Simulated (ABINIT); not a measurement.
## Positron calculation, with input and output: Mg (part 1 of 2)

System: Mg (2 atoms in the cell).
Method: Kohn-Sham DFT of a periodic cell, PBE, JTH PAW PBE v2.0, no spin polarisation (ABINIT 10.8.3).

The structure derives from an entry of the Crystallography Open Database.

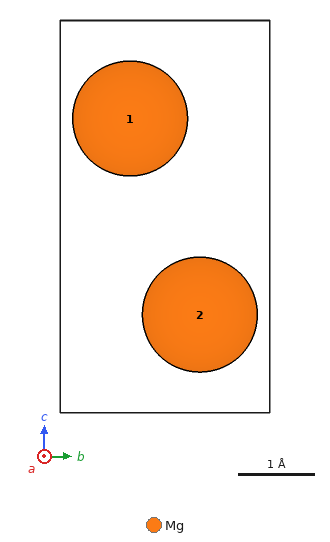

The structure as given in the input (spheres-only view of the cell of the calculation, along the a axis; atoms are numbered from 1 in the order of the input). An atom can appear more than once, as a periodic image.

The input
```
# Datasets
ndtset 2

# Pseudopotentials
pp_dirpath "./"
pseudos "Mg.GGA_PBE-JTH.xml"

# Structure
acell 3*1.0 Angstrom
rprim
     3.2093000000     0.0000000000     0.0000000000
    -1.6046500000     2.7793353284     0.0000000000
     0.0000000000     0.0000000000     5.2103000000
ntypat 1
znucl 12
natom 2
typat 1 1
xred
            2/3            1/3            3/4
            1/3            2/3            1/4

# Plane-wave basis
ecut 14.0
pawecutdg 28.0

# Exchange and correlation
ixc 11

# SCF cycle
nstep 80

# Output
iomode 3
prteig 0
prtebands 0
prtwf 0

# Dataset 1: electrons
kptopt1 1
ngkpt1 7 7 4
nshiftk1 1
shiftk1 0.0 0.0 0.0
nband1 14
occopt1 6
tsmear1 0.2 eV
tolvrs1 1.0e-10
prtden1 1

# Dataset 2: positron in the electrons' density
positron2 1
ixcpositron2 11
getden2 1
kptopt2 0
nkpt2 1
kpt2 0.0 0.0 0.0
nband2 1
occopt2 2
occ2 1.0
posocc2 1.0
toldfe2 1.0e-7
nline2 10
nnsclo2 2
optforces2 0
optstress2 0
prtden2 0
```

Machine: 1 thread of AMD EPYC (Zen 5), 32 GiB of memory available, shared host.

Command:
```bash
abinit run.abi > log 2>&1
```

Output
```
.Version 10.8.3 of ABINIT
 DATASET    1 : space group P6_3/m m c (#194); Bravais hP (primitive hexag.)
================================================================================
 Values of the parameters that define the memory need for DATASET  1.
     intxc =       0    ionmov =       0      iscf =      17    lmnmax =       8
     lnmax =       4     mgfft =      36  mpssoang =       2    mqgrid =    3001
     natom =       2  nloc_mem =       2    nspden =       1   nspinor =       1
    nsppol =       1      nsym =      24    n1xccc =       1    ntypat =       1
    occopt =       6   xclevel =       2
       mpw =         795          nfft =       20736          nkpt =          24
 PAW method is used; the additional fine FFT grid is defined by:
   mgfftf=        48    nfftf =     43200
================================================================================
================================================================================

 DATASET    2 : space group P6_3/m m c (#194); Bravais hP (primitive hexag.)
================================================================================
 Values of the parameters that define the memory need for DATASET  2.
     intxc =       0    ionmov =       0      iscf =      17    lmnmax =       8
     lnmax =       4     mgfft =      36  mpssoang =       2    mqgrid =    3001
     natom =       2  nloc_mem =       2    nspden =       1   nspinor =       1
    nsppol =       1      nsym =      24    n1xccc =       1    ntypat =       1
    occopt =       2   xclevel =       2
       mpw =         393          nfft =       20736          nkpt =           1
 PAW method is used; the additional fine FFT grid is defined by:
   mgfftf=        48    nfftf =     43200
================================================================================
================================================================================

--------------------------------------------------------------------------------
------------- Echo of variables that govern the present computation ------------
--------------------------------------------------------------------------------
 -outvars: echo values of preprocessed input variables --------
            acell      1.8897261259E+00  1.8897261259E+00  1.8897261259E+00 Bohr
              amu      2.43050000E+01
             ecut      1.40000000E+01 Hartree
           getden1          0
           getden2          1
              ixc          11
      ixcpositron1          1
      ixcpositron2         11
           jdtset        1    2
           kptopt1          1
           kptopt2          0
         kptrlatt        7    0    0      0    7    0      0    0    4
          kptrlen1     3.93841601E+01
          kptrlen2     3.00000000E+01
            natom           2
            nband1         14
            nband2          1
           ndtset           2
            ngfft          24      24      36
          ngfftdg          30      30      48
             nkpt1         24
             nkpt2          1
            nline1          4
            nline2         10
           nnsclo1          0
           nnsclo2          2
            nstep          80
             nsym          24
           ntypat           1
           occopt1          6
           occopt2          2
        optforces1          2
        optforces2          0
        optstress1          1
        optstress2          0
        pawecutdg      2.80000000E+01 Hartree
         positron1          0
         positron2          1
           prtden1          1
           prtden2          0
        prtebands           0
           prteig           0
            prtwf           0
            rprim      3.2093000000E+00  0.0000000000E+00  0.0000000000E+00
                      -1.6046500000E+00  2.7793353284E+00  0.0000000000E+00
                       0.0000000000E+00  0.0000000000E+00  5.2103000000E+00
           shiftk1     0.00000000E+00  0.00000000E+00  0.00000000E+00
           shiftk2     5.00000000E-01  5.00000000E-01  5.00000000E-01
          spgroup         194
           toldfe1     0.00000000E+00 Hartree
           toldfe2     1.00000000E-07 Hartree
           tolvrs1     1.00000000E-10
           tolvrs2     0.00000000E+00
           tsmear1     7.34986444E-03 Hartree
           tsmear2     1.00000000E-02 Hartree
            typat      1  1
           useylm           1
           xangst      1.6046500000E+00  9.2644510947E-01  3.9077250000E+00
                      -2.3753591686E-16  1.8528902189E+00  1.3025750000E+00
            xcart      3.0323490279E+00  1.7507275276E+00  7.3845300254E+00
                      -4.4887782794E-16  3.5014550552E+00  2.4615100085E+00
             xred      6.6666666667E-01  3.3333333333E-01  7.5000000000E-01
                       3.3333333333E-01  6.6666666667E-01  2.5000000000E-01
            znucl       12.00000

================================================================================

 chkinp: Checking input parameters for consistency, jdtset=   1.

 chkinp: Checking input parameters for consistency, jdtset=   2.

================================================================================
== DATASET  1 ==================================================================

--- !DatasetInfo
iteration_state: {dtset: 1, }
dimensions: {natom: 2, nkpt: 24, mband: 14, nsppol: 1, nspinor: 1, nspden: 1, mpw: 795, }
cutoff_energies: {ecut:  14.0, pawecutdg:  28.0, }
electrons: {nelect:   2.00000000E+01, charge:   0.00000000E+00, occopt:   6.00000000E+00, tsmear:   7.34986444E-03, }
meta: {optdriver: 0, ionmov: 0, optcell: 0, iscf: 17, paral_kgb: 0, }
...

 Exchange-correlation functional for the present dataset will be:
  GGA: Perdew-Burke-Ernzerhof functional - ixc=11
  J.P.Perdew, K.Burke, M.Ernzerhof, PRL 77, 3865 (1996)

 Real(R)+Recip(G) space primitive vectors, cartesian coordinates (Bohr,Bohr^-1):
 R(1)=  6.0646981  0.0000000  0.0000000  G(1)=  0.1648887  0.0951985  0.0000000
 R(2)= -3.0323490  5.2521826  0.0000000  G(2)=  0.0000000  0.1903970  0.0000000
 R(3)=  0.0000000  0.0000000  9.8460400  G(3)=  0.0000000  0.0000000  0.1015637
 Unit cell volume ucvol=  3.1362494E+02 bohr^3
 Angles (23,13,12)=  9.00000000E+01  9.00000000E+01  1.20000000E+02 degrees

 Coarse grid specifications (used for wave-functions):

 getcut: wavevector=  0.0000  0.0000  0.0000  ngfft=  24  24  36
         ecut(hartree)=     14.000   => boxcut(ratio)=   2.17076

 Fine grid specifications (used for densities):

 getcut: wavevector=  0.0000  0.0000  0.0000  ngfft=  30  30  48
         ecut(hartree)=     28.000   => boxcut(ratio)=   2.04661

--- Pseudopotential description ------------------------------------------------
- pspini: atom type   1  psp file is ./Mg.GGA_PBE-JTH.xml
 Pseudopotential format is: paw10
 basis_size (lnmax)=  4 (lmn_size=  8), orbitals=   0   0   1   1
 Spheres core radius: rc_sph= 1.90157919
 Shapefunction is SIN type: shapef(r)=[sin(pi*r/rshp)/(pi*r/rshp)]**2
 Radius for shape functions =  1.70710089
 Compensation charge density is not taken into account in XC energy/potential

   4.63997235E+02                                ecore*ucvol(ha*bohr**3)
--------------------------------------------------------------------------------

================================================================================

--- !BeginCycle
iteration_state: {dtset: 1, }
solver: {iscf: 17, nstep: 80, nline: 4, wfoptalg: 10, }
tolerances: {tolvrs: 1.00E-10, }
...

     iter   Etot(hartree)      deltaE(h)  residm     nres2
 ETOT  1  -126.48624452821    -1.265E+02 5.762E+00 3.648E-01
 ETOT  2  -127.14615761665    -6.599E-01 1.776E-02 2.982E-02
 ETOT  3  -127.14648790024    -3.303E-04 2.616E-03 7.598E-03
 ETOT  4  -127.14657029284    -8.239E-05 8.465E-04 1.123E-04
 ETOT  5  -127.14657017579     1.170E-07 2.872E-04 2.634E-05
 ETOT  6  -127.14657017622    -4.301E-10 4.134E-05 3.447E-07
 ETOT  7  -127.14657017391     2.306E-09 2.625E-05 1.092E-08
 ETOT  8  -127.14657017275     1.164E-09 4.862E-05 2.471E-10
 ETOT  9  -127.14657017295    -2.008E-10 1.559E-05 1.209E-11

 At SCF step    9       nres2   =  1.21E-11 < tolvrs=  1.00E-10 =>converged.

 Cartesian components of stress tensor (hartree/bohr^3)
  sigma(1 1)=  6.76171917E-05  sigma(3 2)=  0.00000000E+00
  sigma(2 2)=  6.76171915E-05  sigma(3 1)=  0.00000000E+00
  sigma(3 3)= -3.02278217E-05  sigma(2 1)=  0.00000000E+00

--- !ResultsGS
iteration_state: {dtset: 1, }
comment   : Summary of ground state results
lattice_vectors:
- [  6.0646981,   0.0000000,   0.0000000, ]
- [ -3.0323490,   5.2521826,   0.0000000, ]
- [  0.0000000,   0.0000000,   9.8460400, ]
lattice_lengths: [   6.06470,    6.06470,    9.84604, ]
lattice_angles: [ 90.000,  90.000, 120.000, ] # degrees, (23, 13, 12)
lattice_volume:   3.1362494E+02
convergence: {deltae: -2.008E-10, res2:  1.209E-11, residm:  1.559E-05, diffor: null, }
etotal    :  -1.27146570E+02
entropy   :   0.00000000E+00
fermie    :   1.55205589E-01
cartesian_stress_tensor: # hartree/bohr^3
- [  6.76171917E-05,   0.00000000E+00,   0.00000000E+00, ]
- [  0.00000000E+00,   6.76171915E-05,   0.00000000E+00, ]
- [  0.00000000E+00,   0.00000000E+00,  -3.02278217E-05, ]
pressure_GPa:  -1.0298E+00
xred      :
- [  6.6667E-01,   3.3333E-01,   7.5000E-01, Mg]
- [  3.3333E-01,   6.6667E-01,   2.5000E-01, Mg]
cartesian_forces: # hartree/bohr
- [ -2.66392015E-28,  -7.69007507E-28,  -5.34130745E-32, ]
- [  2.66392015E-28,   7.69007507E-28,   5.34130745E-32, ]
force_length_stats: {min:   8.13841050E-28, max:   8.13841050E-28, mean:   8.13841050E-28, }
...

 Integrated electronic density in atomic spheres:
 ------------------------------------------------
 Atom  Sphere_radius  Integrated_density
    1        1.90158          8.21740193
    2        1.90158          8.21740193

================================================================================

 ----iterations are completed or convergence reached----

 Mean square residual over all n,k,spin=   16.797E-08; max=  15.589E-06
 reduced coordinates (array xred) for    2 atoms
       0.666666666667      0.333333333333      0.750000000000
       0.333333333333      0.666666666667      0.250000000000
 rms dE/dt=  2.1088E-27; max dE/dt=  3.2312E-27; dE/dt below (all hartree)
    1       0.000000000000      0.000000000000      0.000000000000
    2      -0.000000000000     -0.000000000000     -0.000000000000

 cartesian coordinates (angstrom) at end:
    1      1.60465000000000     0.92644510946667     3.90772500000000
    2     -0.00000000000000     1.85289021893333     1.30257500000000
```

Time and hardware: the ABINIT run behind this (2 atoms in its input) took 3.5 s of wall time on one thread of AMD EPYC 9R45 (Zen 5). The machine was shared with other jobs, which can slow a run.
